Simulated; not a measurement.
# Single-point calculation of YbMn₂As₂ (part 1 of 3)

- system: YbMn₂As₂ (5 atoms in the cell)
- method: DFT PBE, scalar-relativistic, plane waves, PAW, spin-polarised

The structure derives from an entry of the Crystallography Open Database. Figures and captions count atoms from 1; the log counts them from 0 in places.

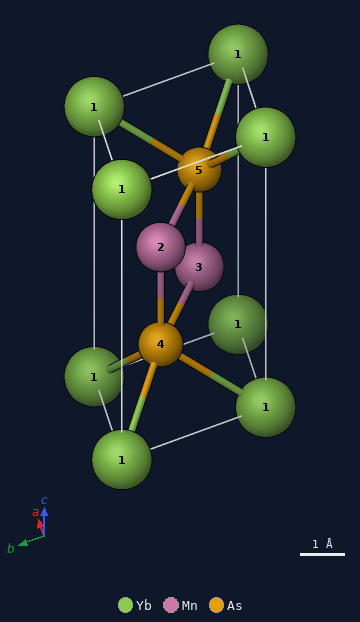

Figure 1. The input geometry (ball-and-stick view of the cell of the calculation, seen at an oblique angle; atoms are numbered from 1 in the order of the input). An atom can appear more than once, as a periodic image.

Results in brief:

```json
{"quantity": "outcome", "value": "converged"}
{"quantity": "space group (tolerance 0.01 Å)", "value": "P-3m1 (164)"}
{"quantity": "electrons treated", "value": "84"}
{"quantity": "free energy", "value": "−31307.0545 eV"}
{"quantity": "Fermi energy", "value": "11.399 eV"}
{"quantity": "gap on the k-point mesh", "value": "none (metallic)"}
{"quantity": "net moment of the cell", "value": "7.28 μB"}
{"quantity": "integrated absolute moment", "value": "7.77 μB"}
{"quantity": "pressure", "value": "−5.49 GPa"}
{"quantity": "largest force (length of the vector)", "value": "0.139 eV/Å"}
{"quantity": "hardware", "value": "8 threads of Arm Neoverse V2, 24 GiB of memory available, shared host"}
{"quantity": "wall time", "value": "7.6 s (CPU time 55 s)"}
{"quantity": "peak memory", "value": "0.74 GiB"}
```

Remarks:

The electronic state found may not be the lowest one. The cell is under a tension of 5.5 GPa at this level, so it is not at its equilibrium volume.

The input:
```yaml
crystal:
  lattice:
    - [4.24003812, 0.0, 0.0]
    - [-2.12001906, 3.67198073, 0.0]
    - [0.0, 0.0, 6.98713574]
  atoms:
    - { symbol: Yb, position: [0.0, 0.0, 0.0] }
    - { symbol: Mn, position: [0.3333333333, 0.6666666667, 0.62], spin: 3.5 }
    - { symbol: Mn, position: [0.6666666667, 0.3333333333, 0.38], spin: 3.5 }
    - { symbol: As, position: [0.3333333333, 0.6666666667, 0.26] }
    - { symbol: As, position: [0.6666666667, 0.3333333333, 0.74] }
basis:
  ecutwfc: 420
kpoints:
  mp_grid: { grid: [6, 6, 4] }
hamiltonian:
  xc: pbe
scf:
  occupations: { method: gaussian, width: 0.1 }
  lower_state_search: "off"
output:
  forces: true
  stress: true
  eigenvalues: true
  populations: true
  hubbard: { sites: [{ species: Yb, l: f }] }
magnetization:
  spin_polarized: true
```

Run as:
```bash
dft run input.yaml --threads 8 --pin off --max-ram 14336MiB --backend cpu --events-out ev --progress --plain --runs-dir out
```

What the program printed:
```
Yb: projections on atomic orbitals take those of the free atom [Kr 4d10] 4f14 5s2 5p6 5d0 6s2, of charge +0.00 (hamiltonian.pseudopotentials.projection_atoms); the dataset's partial waves leave at most 1.5e-4 of an orbital's norm unspanned inside its sphere
Engine: dft, aarch64-unknown-linux-gnu
Pseudopotentials: kind: paw
Pseudopotential: Yb, paw, valence charge 24, recommended cutoff 420 eV (normal), Yb.paw
Pseudopotential: Mn, paw, valence charge 15, recommended cutoff 420 eV (normal), Mn.paw
Pseudopotential: As, paw, valence charge 15, recommended cutoff 420 eV (normal), As.paw
Functional definition: PBE
  parameter kappa = 0.804
  parameter beta = 0.06672455060314922
  exchange = pbe_x(kappa = kappa, mu = beta*pi^2/3)
  correlation = pbe_c(beta = beta)
Crystal: 5 atoms, lattice volume = 108.785 Å³
Basis set: ecut = 420 eV, 2105 PW (Γ), exchange–correlation on 60×60×96 points (8 copies of the dense FFT grid, shifted against one another)
Bands: 55, of which v1, the nominal top of the filled ones, is band 42 counted from 1 (41 counted from 0)
Symmetry: 12 space group operations
Space group: P-3m1 (ITA 164), of the structure as read, at distance tolerance 4.8e-5 Å
Magnetic group: BNS 164.85 (UNI 1315), of the structure as read, at distance tolerance 4.8e-5 Å
k-points: 24 of 144
Non-local potential: Yb, projectors of the file, l = 0: 3, l = 1: 2, l = 2: 2, l = 3: 3
Non-local potential: Mn, projectors of the file, l = 0: 3, l = 1: 2, l = 2: 3, l = 3: 1
Non-local potential: As, projectors of the file, l = 0: 2, l = 1: 2, l = 2: 3, l = 3: 1
PAW form: soft (Blöchl's): semilocal exchange-correlation on the pseudo side does not see the compensation charge
PAW one-centre angular grid: Yb, 590 points (default); XC on 64 Gauss nodes
PAW one-centre angular grid: Mn, 590 points (default); XC on 64 Gauss nodes
PAW one-centre angular grid: As, 590 points (default); XC on 64 Gauss nodes
Initial density: superposition of atomic densities (chi_scale 0.1, normalization cell)
Starting moments: Σ|m| = 7 μB on 2 of 5 sites
Initial wavefunctions: pseudopotential atomic-orbital guess
Functional: x = pbe(κ = 0.804, μ = 0.2195149727645171), c = pbe(β = 0.06672455060314922)
```
